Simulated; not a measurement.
# GdZn$_{2}$: single-point calculation

System: GdZn$_{2}$ (6 atoms in the cell).
Method: DFT PBE, scalar-relativistic, plane waves, PAW, spin-polarised.

The structure derives from a Materials Project entry. Figures and captions count atoms from 1; the log counts them from 0 in places.

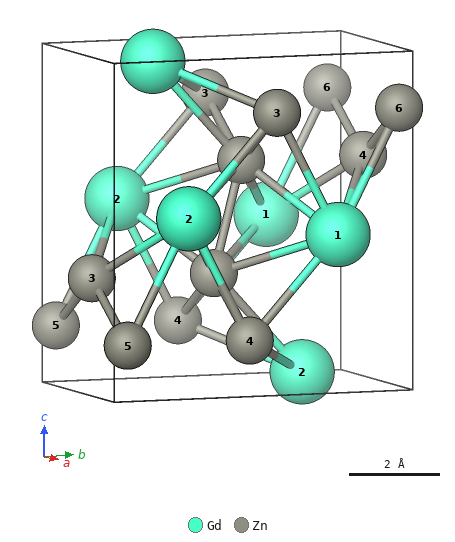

The structure (ball-and-stick view of the cell 2 times as large as that of the calculation, set on its symmetry axes, seen slightly off an axis; atoms are numbered from 1 in the order of the input). An atom can appear more than once, as a periodic image.

## Input file
```yaml
crystal:
  lattice:
    - [-2.2401467, 3.5764888, 3.80825333]
    - [2.2401467, -3.5764888, 3.80825333]
    - [2.2401467, 3.5764888, -3.80825333]
  atoms:
    - { symbol: Gd, position: [0.21750602, 0.46750602, 0.75], spin: 7.0 }
    - { symbol: Gd, position: [0.78249398, 0.53249398, 0.25], spin: 7.0 }
    - { symbol: Zn, position: [0.38030185, 0.834570135, 0.545731715] }
    - { symbol: Zn, position: [0.61969815, 0.165429865, 0.454268285] }
    - { symbol: Zn, position: [0.21116158, 0.165429865, 0.045731715] }
    - { symbol: Zn, position: [0.78883842, 0.834570135, 0.954268285] }
basis:
  ecutwfc: 420
kpoints:
  mp_grid: { grid: [6, 6, 6] }
hamiltonian:
  xc: pbe
scf:
  occupations: { method: gaussian, width: 0.1 }
  lower_state_search: "off"
output:
  forces: true
  stress: true
  eigenvalues: true
  populations: true
  hubbard: { sites: [{ species: Gd, l: f }] }
magnetization:
  spin_polarized: true
```

Command:
```bash
dft run input.yaml --threads 8 --pin off --max-ram 14336MiB --backend cpu --events-out ev --progress --plain --runs-dir out
```

## The program's output
```
Gd: projections on atomic orbitals take those of the free atom [Kr 4d10] 4f7 5s2 5p6 5d1 6s2, of charge +0.00 (hamiltonian.pseudopotentials.projection_atoms); the dataset's partial waves leave at most 2.5e-4 of an orbital's norm unspanned inside its sphere
Engine: dft, aarch64-unknown-linux-gnu
Pseudopotentials: kind: paw
Pseudopotential: Gd, paw, valence charge 18, recommended cutoff 420 eV (normal), Gd.paw
Pseudopotential: Zn, paw, valence charge 12, recommended cutoff 420 eV (normal), Zn.paw
Functional definition: PBE
  parameter kappa = 0.804
  parameter beta = 0.06672455060314922
  exchange = pbe_x(kappa = kappa, mu = beta*pi^2/3)
  correlation = pbe_c(beta = beta)
Crystal: 6 atoms, lattice volume = 122.045 Å³
Basis set: ecut = 420 eV, 2393 PW (Γ), exchange–correlation on 80×80×80 points (8 copies of the dense FFT grid, shifted against one another)
Bands: 59, of which v1, the nominal top of the filled ones, is band 42 counted from 1 (41 counted from 0)
Symmetry: 8 space group operations
Space group: Imma (ITA 74), of the structure as read, at distance tolerance 5.0e-5 Å
Magnetic group: BNS 74.554 (UNI 652), of the structure as read, at distance tolerance 5.0e-5 Å
k-points: 46 of 216
Non-local potential: Gd, projectors of the file, l = 0: 3, l = 1: 2, l = 2: 2, l = 3: 3
Non-local potential: Zn, projectors of the file, l = 0: 2, l = 1: 2, l = 2: 3, l = 3: 1
PAW form: soft (Blöchl's): semilocal exchange-correlation on the pseudo side does not see the compensation charge
PAW one-centre angular grid: Gd, 590 points (default); XC on 64 Gauss nodes
PAW one-centre angular grid: Zn, 590 points (default); XC on 64 Gauss nodes
Initial density: superposition of atomic densities (chi_scale 0.1, normalization cell)
Starting moments: Σ|m| = 14 μB on 2 of 6 sites
Initial wavefunctions: pseudopotential atomic-orbital guess
Functional: x = pbe(κ = 0.804, μ = 0.2195149727645171), c = pbe(β = 0.06672455060314922)
SCF iter   1: F=—  HF=-31938.653332 eV  |F-HF|=—  |Δ(HF+E_count)|=         —  Δρ=2.14e-1 (↑1.75e-1 ↓2.14e-1)  dr2=4.62e0  dr2_m=4.13e1  M=15.887 μB ∫|m|=15.894 μB  β_m=1.00  ethr=3.10e-3  ⟨swp⟩=6.1  Hψ=21455  notcnv=0  defer=10
preconditioner: auto → Kerker (q_TF=auto, 2.564 Å⁻¹)  [metal: Δε(μ)=0.005 eV  Ē_g=9.125 eV  σ=0.100 eV  W_gap=0.03  n_scr=36 (ndim 8)  ℏωp=30.1 eV  f_vac=0.000  D(μ)=4.95/eV (n_scr^D=40)]
spin=Collinear: Kerker preconditioning applied to the charge; magnetization (m = ρ↑ − ρ↓) channel mixes plain (no charge-response kernel on spin).
SCF iter   2: F=—  HF=-31930.561888 eV  |F-HF|=—  |Δ(HF+E_count)|=    8.09e0  Δρ=1.86e-2 (↑1.47e-2 ↓1.86e-2)  dr2=1.25e0  dr2_m=9.92e-2  M=14.588 μB ∫|m|=14.596 μB  β_m=0.30  ethr=3.10e-3  ⟨swp⟩=2.6  Hψ=11924  notcnv=0  defer=442
SCF iter   3: F=—  HF=-31937.257812 eV  |F-HF|=—  |Δ(HF+E_count)|=    6.70e0  Δρ=3.13e-2 (↑8.83e-3 ↓3.13e-2)  dr2=1.44e0  dr2_m=2.40e-1  M=15.257 μB ∫|m|=15.282 μB  β_m=1.00  ethr=1.49e-3  ⟨swp⟩=3.0  Hψ=11640  notcnv=0  defer=351
SCF iter   4: F=—  HF=-31939.567711 eV  |F-HF|=—  |Δ(HF+E_count)|=    2.31e0  Δρ=1.25e-2 (↑1.17e-2 ↓1.25e-2)  dr2=7.39e-1  dr2_m=1.24e-3  M=15.034 μB ∫|m|=15.067 μB  β_m=0.30  ethr=1.49e-3  ⟨swp⟩=2.1  Hψ=8780  notcnv=0  defer=344
SCF iter   5: F=—  HF=-31941.261156 eV  |F-HF|=—  |Δ(HF+E_count)|=    1.69e0  Δρ=3.84e-3 (↑3.84e-3 ↓3.25e-3)  dr2=4.80e-2  dr2_m=3.34e-3  M=14.888 μB ∫|m|=14.910 μB  β_m=0.30  ethr=8.80e-4  ⟨swp⟩=2.4  Hψ=9403  notcnv=0  defer=351
SCF iter   6: F=—  HF=-31942.100814 eV  |F-HF|=—  |Δ(HF+E_count)|=   8.40e-1  Δρ=2.59e-3 (↑2.59e-3 ↓2.56e-3)  dr2=1.93e-2  dr2_m=2.49e-3  M=14.868 μB ∫|m|=14.889 μB  β_m=0.30  ethr=5.71e-5  ⟨swp⟩=2.4  Hψ=10482  notcnv=0  defer=401
SCF iter   7: F=—  HF=-31942.504690 eV  |F-HF|=—  |Δ(HF+E_count)|=   4.04e-1  Δρ=2.33e-3 (↑1.34e-3 ↓2.33e-3)  dr2=3.96e-3  dr2_m=2.98e-3  M=14.853 μB ∫|m|=14.873 μB  β_m=0.30  ethr=2.29e-5  ⟨swp⟩=2.5  Hψ=10112  notcnv=0  defer=401
SCF iter   8: F=—  HF=-31942.712282 eV  |F-HF|=—  |Δ(HF+E_count)|=   2.08e-1  Δρ=1.19e-3 (↑1.10e-3 ↓1.19e-3)  dr2=5.94e-4  dr2_m=1.17e-3  M=14.851 μB ∫|m|=14.872 μB  β_m=1.00  ethr=4.71e-6  ⟨swp⟩=2.0  Hψ=10004  notcnv=0  defer=399
SCF iter   9: F=—  HF=-31942.818275 eV  |F-HF|=—  |Δ(HF+E_count)|=   1.06e-1  Δρ=8.57e-4 (↑5.73e-4 ↓8.57e-4)  dr2=1.10e-3  dr2_m=1.37e-4  M=14.815 μB ∫|m|=14.837 μB  β_m=1.00  ethr=7.07e-7  ⟨swp⟩=2.1  Hψ=9795  notcnv=0  defer=399
SCF iter  10: F=—  HF=-31942.867142 eV  |F-HF|=—  |Δ(HF+E_count)|=   4.89e-2  Δρ=7.66e-4 (↑3.14e-4 ↓7.66e-4)  dr2=1.91e-3  dr2_m=8.10e-5  M=14.795 μB ∫|m|=14.818 μB  β_m=1.00  ethr=7.07e-7  ⟨swp⟩=2.1  Hψ=8894  notcnv=0  defer=399
SCF iter  11: F=—  HF=-31942.892015 eV  |F-HF|=—  |Δ(HF+E_count)|=   2.49e-2  Δρ=5.06e-4 (↑4.61e-4 ↓5.06e-4)  dr2=1.31e-3  dr2_m=6.26e-6  M=14.783 μB ∫|m|=14.807 μB  β_m=1.00  ethr=7.07e-7  ⟨swp⟩=2.0  Hψ=9490  notcnv=0  defer=399
SCF iter  12: F=—  HF=-31942.905451 eV  |F-HF|=—  |Δ(HF+E_count)|=   1.34e-2  Δρ=3.77e-4 (↑3.57e-4 ↓3.77e-4)  dr2=9.42e-4  dr2_m=2.33e-6  M=14.776 μB ∫|m|=14.800 μB  β_m=0.30  ethr=7.07e-7  ⟨swp⟩=2.0  Hψ=8157  notcnv=0  defer=399
Mixer restart at iter 12: flushing history
spin-set hold released at iteration 12 (site moments contracting): the magnetisation degrees of freedom join the quasi-Newton model from the next iteration; the mixer history was flushed
SCF iter  13: F=—  HF=-31942.912211 eV  |F-HF|=—  |Δ(HF+E_count)|=   6.76e-3  Δρ=2.44e-4 (↑2.44e-4 ↓2.05e-4)  dr2=3.98e-4  dr2_m=4.25e-6  M=14.773 μB ∫|m|=14.798 μB  β_m=0.65  ethr=7.07e-7  ⟨swp⟩=2.0  Hψ=7910  notcnv=0  defer=399
SCF iter  14: F=—  HF=-31942.919313 eV  |F-HF|=—  |Δ(HF+E_count)|=   7.10e-3  Δρ=7.50e-4 (↑3.21e-4 ↓7.50e-4)  dr2=1.44e-3  dr2_m=6.14e-5  M=14.782 μB ∫|m|=14.807 μB  β_m=0.49  ethr=4.73e-7  ⟨swp⟩=2.0  Hψ=9599  notcnv=0  defer=399
SCF iter  15: F=—  HF=-31942.918964 eV  |F-HF|=—  |Δ(HF+E_count)|=   3.49e-4  Δρ=8.66e-5 (↑7.26e-5 ↓8.66e-5)  dr2=4.34e-5  dr2_m=1.61e-6  M=14.773 μB ∫|m|=14.798 μB  β_m=0.73  ethr=4.73e-7  ⟨swp⟩=2.0  Hψ=9464  notcnv=0  defer=399
SCF iter  16: F=—  HF=-31942.918953 eV  |F-HF|=—  |Δ(HF+E_count)|=   1.10e-5  Δρ=4.33e-5 (↑4.33e-5 ↓3.41e-5)  dr2=7.56e-6  dr2_m=8.23e-7  M=14.772 μB ∫|m|=14.797 μB  β_m=0.83  ethr=5.17e-8  ⟨swp⟩=1.8  Hψ=6228  notcnv=0  defer=436
SCF iter  17: F=—  HF=-31942.918955 eV  |F-HF|=—  |Δ(HF+E_count)|=   2.09e-6  Δρ=4.59e-5 (↑1.31e-5 ↓4.59e-5)  dr2=2.15e-6  dr2_m=5.66e-7  M=14.770 μB ∫|m|=14.795 μB  β_m=0.92  ethr=9.00e-9  ⟨swp⟩=2.0  Hψ=8877  notcnv=0  defer=436
SCF iter  18: F=—  HF=-31942.918956 eV  |F-HF|=—  |Δ(HF+E_count)|=   1.25e-6  Δρ=2.69e-5 (↑2.52e-5 ↓2.69e-5)  dr2=1.65e-6  dr2_m=2.72e-8  M=14.770 μB ∫|m|=14.795 μB  β_m=0.66  ethr=2.56e-9  ⟨swp⟩=2.0  Hψ=8860  notcnv=0  defer=436
SCF iter  19: F=-31942.918955 eV  HF=-31942.918955 eV  |F-HF|=2.32e-8  |Δ(HF+E_count)|=   1.08e-6  Δρ=3.11e-6 (↑3.00e-6 ↓3.11e-6)  dr2=2.73e-8  dr2_m=5.16e-9  M=14.770 μB ∫|m|=14.795 μB  ethr=1.19e-10  ⟨swp⟩=11.2  Hψ=28301  notcnv=0
SCF 1 converged in 19 iterations: F = -31942.918955 eV  dr2 = 2.73e-8
  greatest PAW one-centre occupation: 0.999 electrons in one spin orbital (limit 2), on the Gd atom at site 1 (counted from 0), in its partial waves of l = 0
```

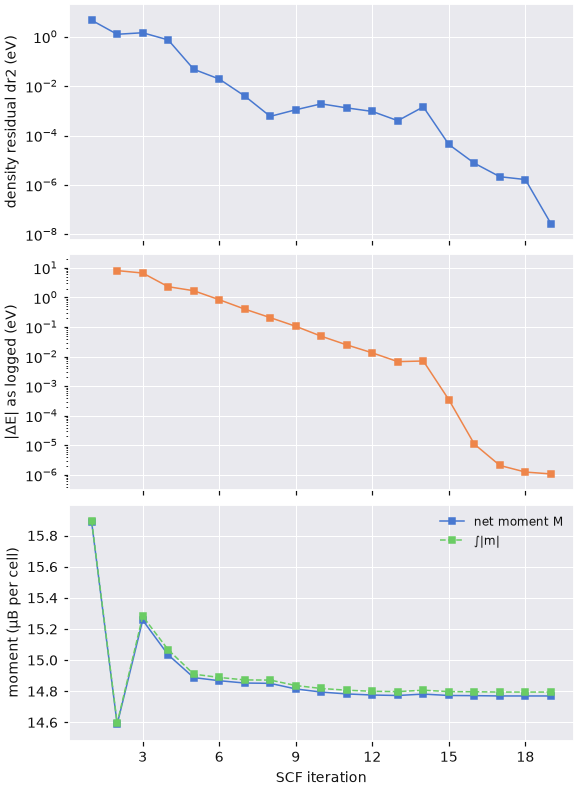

Convergence of the self-consistent field: density residual dr2, size of the energy change and magnetic moment against the SCF iteration. The residual comes down, with one marked jump up, by a factor of about 4, at step 14. The net moment goes from 15.9 to 14.8 μB per cell.

```
SCF converged after 19 iterations
Magnetization: 14.7699 μB (49.3850 up, 34.6150 down)
Absolute magnetization: 14.7972 μB (∫|ρ↑−ρ↓|, with the PAW one-centre terms)
Spin contamination: 0.0567 ħ² per cell (⟨S²⟩ above its minimum at these occupations)
Per-site moments (μB) at R_I (Å): [(7.051967131363281, 1.2664266430946354), (7.051967131363286, 1.2664266430946356), (0.010411947091219025, 1.065964642238795), (0.010411947091218614, 1.065964642238795), (0.010411947091219008, 1.065964642238795), (0.01041194709121908, 1.065964642238795)]
Free energy (F): -31942.918955 eV
Harris-Foulkes:  -31942.918955 eV  (|F-HF|=2.32e-8)
Internal energy: -31942.890428 eV  (E = F + TS)
E sigma→0 (E₀):  -31942.904692 eV
Entropy (-TS):   -0.028527 eV (-4.754 meV/atom)
Fermi energy:    11.881212 eV
--- Per-component energies (eV) ---
  E_band       = 188.015779
  E_kinetic    = 1330.637396
  E_local      = -10299.023154  (includes V_loc(G=0)·N_el)
  E_nonlocal   = 3012.114322
  E_hartree    = 4311.673331
  E_xc         = -1019.944636
  E_vxc        = -719.477616  (∫ρ·V_xc dr)
  E_paw        = -20189.400380  (= ΣΔE_a)
  E_vpaw       = -1759.582402  (= ΣTr[D̂ρ^β])
  E_aug_tail   = -0.001458  (compensation charges beyond the density's cutoff)
  E_ewald      = -9088.945849
  E_smearing   = -0.028527  (= −TS)
  E_closure    = 0.000000  (closes the sum)
  Σ components = -31942.918955   (vs F -31942.918955, Δ=0.00e0)
--- Forces (eV/Å), atoms counted from 1 ---
  atom   1  Gd     0.00000000     0.00000000     0.00344468
  atom   2  Gd     0.00000000     0.00000000    -0.00344468
  atom   3  Zn     0.00000000     0.01219367    -0.01517468
  atom   4  Zn     0.00000000    -0.01219367     0.01517468
  atom   5  Zn     0.00000000     0.01219367     0.01517468
  atom   6  Zn     0.00000000    -0.01219367    -0.01517468
  max |Σ_I F_I| component: 3.47e-18 eV/Å
--- Stress (GPa, compression-positive) ---
        1.339718       0.000000       0.000000
        0.000000       0.823900       0.000000
        0.000000       0.000000       0.665705
  P = ⅓ Tr σ = 0.9431 GPa (9.431 kbar)
--- Band table (eV; the first three rows and the last of 92) ---
  k-point 0 ↑: bands = ["-33.1732", "-33.1467", "-10.7917", "-10.6613", "-10.5919", "-10.5770", "-10.5710", "-10.4306", "3.7971", "4.5615", "4.5840", "4.6172", "4.6269", "4.6493", "4.6782", "4.7830", "4.7948", "4.8449", "4.9033", "4.9306", "4.9478", "4.9516", "4.9775", "5.0779", "5.1213", "5.1681", "5.2993", "5.3100", "5.3105", "7.3161", "7.3444", "7.3627", "7.3648", "7.3761", "7.3823", "7.3825", "7.3845", "7.3954", "7.4046", "7.4092", "7.4101", "7.4151", "7.4271", "7.5058", "9.6576", "10.4136", "10.6390", "10.8100", "10.9871", "11.3989", "12.0856", "13.7227", "14.7259", "14.8954", "15.4973", "15.5243", "16.1807", "16.3977", "17.4527"]
  k-point 1 ↑: bands = ["-33.1711", "-33.1482", "-10.7684", "-10.6609", "-10.6056", "-10.5871", "-10.5716", "-10.4546", "4.1052", "4.5129", "4.5873", "4.6323", "4.6425", "4.6698", "4.6978", "4.7130", "4.7905", "4.8451", "4.8555", "4.9185", "4.9338", "5.0518", "5.0531", "5.1010", "5.1173", "5.1637", "5.2620", "5.2844", "5.3942", "7.3227", "7.3382", "7.3494", "7.3584", "7.3733", "7.3787", "7.3885", "7.3894", "7.3944", "7.4007", "7.4046", "7.4053", "7.4143", "7.4221", "7.5977", "8.6899", "10.2398", "10.7825", "11.0908", "11.3426", "11.3911", "12.0398", "13.8125", "14.1635", "15.0335", "15.4130", "15.5752", "15.8386", "16.7039", "16.9445"]
  k-point 2 ↑: bands = ["-33.1657", "-33.1525", "-10.7080", "-10.6622", "-10.6308", "-10.6020", "-10.5773", "-10.5168", "4.4716", "4.4838", "4.5887", "4.6020", "4.6370", "4.6518", "4.6923", "4.7490", "4.8434", "4.8849", "4.8950", "4.9578", "4.9642", "5.0267", "5.1567", "5.1636", "5.1937", "5.2043", "5.2784", "5.4427", "5.4714", "7.3171", "7.3252", "7.3478", "7.3603", "7.3734", "7.3749", "7.3872", "7.3879", "7.3882", "7.3982", "7.4005", "7.4094", "7.4103", "7.4114", "7.7528", "7.9149", "9.3400", "10.6705", "10.9721", "11.4922", "11.6202", "12.0805", "12.9439", "13.7053", "15.0592", "15.4538", "16.0751", "16.5700", "16.6567", "17.1786"]
  k-point 45 ↓: bands = ["-30.0560", "-30.0372", "-8.5554", "-8.4732", "-8.3306", "-8.2670", "-8.2252", "-8.0635", "4.4997", "4.5804", "4.5876", "4.6131", "4.6431", "4.6908", "4.7387", "4.8027", "4.8132", "4.8444", "4.8968", "4.9077", "5.0644", "5.0808", "5.0814", "5.1041", "5.1512", "5.2393", "5.3020", "5.3107", "6.6696", "7.1303", "7.1485", "8.9313", "11.6902", "11.9261", "12.3110", "12.3641", "12.4158", "12.4943", "12.5133", "12.5402", "12.5595", "12.5838", "12.5876", "12.5924", "12.6169", "12.6363", "12.6631", "12.9359", "13.3611", "13.5063", "14.2386", "14.3955", "14.5802", "15.2598", "15.2809", "15.5284", "15.5865", "16.3793", "16.6049"]
--- Löwdin populations: 6 sites ---
  site symbol       q [e]    m [muB]
     0     Gd     18.8451     7.3560
     1     Gd     18.8451     7.3560
     2     Zn     11.1241    -0.0150
     3     Zn     11.1241    -0.0150
     4     Zn     11.1241    -0.0150
     5     Zn     11.1241    -0.0150
  spilling = 0.021590 (of n_electrons = 84.000000)
--- Occupation matrices: 2 shells (Löwdin-built; ε = 2.00e-2, provisional) ---
  Gd0 f_4F: site group C2v (mm2)
  Gd0 f_4F up     Tr n = 6.9956  λ = 0.999 0.999 0.999 0.999 0.999 0.999 1.000  [7× z3 0.14 A1(0.29)]
  Gd0 f_4F dn     Tr n = 0.1403  λ = 0.009 0.013 0.021 0.022 0.023 0.023 0.029  [7× z3 0.14 A1(0.29)]
  Gd1 f_4F: site group C2v (mm2)
  Gd1 f_4F up     Tr n = 6.9956  λ = 0.999 0.999 0.999 0.999 0.999 0.999 1.000  [7× z3 0.14 A1(0.29)]
  Gd1 f_4F dn     Tr n = 0.1403  λ = 0.009 0.013 0.021 0.022 0.023 0.023 0.029  [7× z3 0.14 A1(0.29)]
  Tr n, λ and their labels are of the run-group-symmetrised matrices; stabiliser: 8 of 16 elements of G0×{1,Θ} (closed), max defect 9.1e-16 at τ = 4.2e-3
```

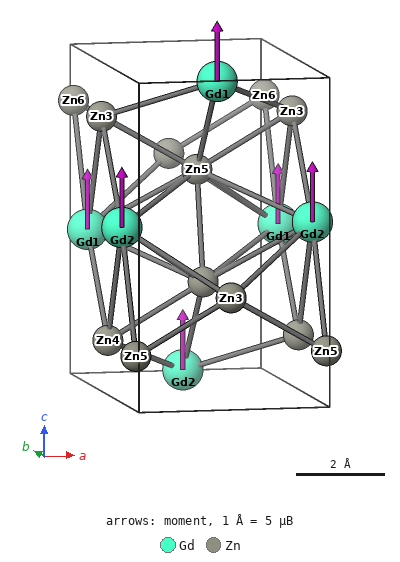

Magnetic moments of the sites as pink arrows (ball-and-stick view of the cell 2 times as large as that of the calculation, set on its symmetry axes, seen slightly off an axis; atoms are numbered from 1 in the order of the input); small moments hardly show. The run is collinear, so the axis drawn is arbitrary. Site moments: Gd1, Gd2 (7.05 μB). They are counted near the atoms and needn't add up to the moment of the cell.

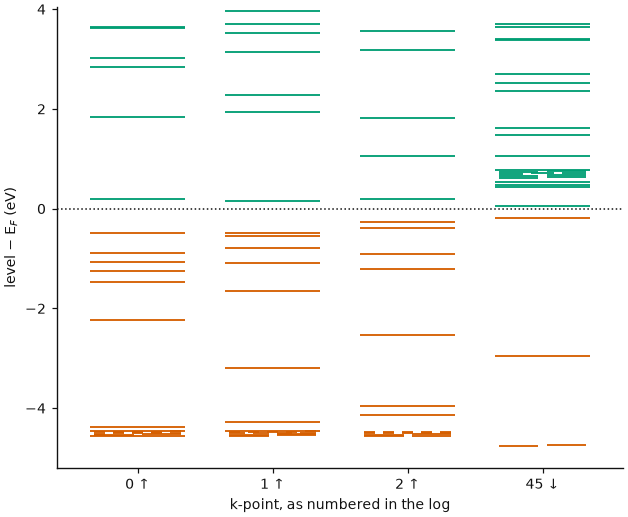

Kohn–Sham levels near the Fermi level (dotted) at the few k-points that the log prints; levels within 0.02 eV of each other stand side by side. The system is metallic on the full mesh.

## Key numbers

```tsv
quantity	value
outcome	converged
space group (tolerance 0.01 Å)	Imma (74)
electrons treated	84
free energy	−31942.9190 eV
Fermi energy	11.881 eV
gap on the k-point mesh	none (metallic)
net moment of the cell	14.77 μB
integrated absolute moment	14.80 μB
pressure	0.94 GPa
largest force (length of the vector)	0.019 eV/Å
hardware	8 threads of Arm Neoverse V1, 24 GiB of memory available, shared host
wall time	16 s (CPU time 1.9 min)
peak memory	1 GiB
```

The electronic state found may not be the lowest one.
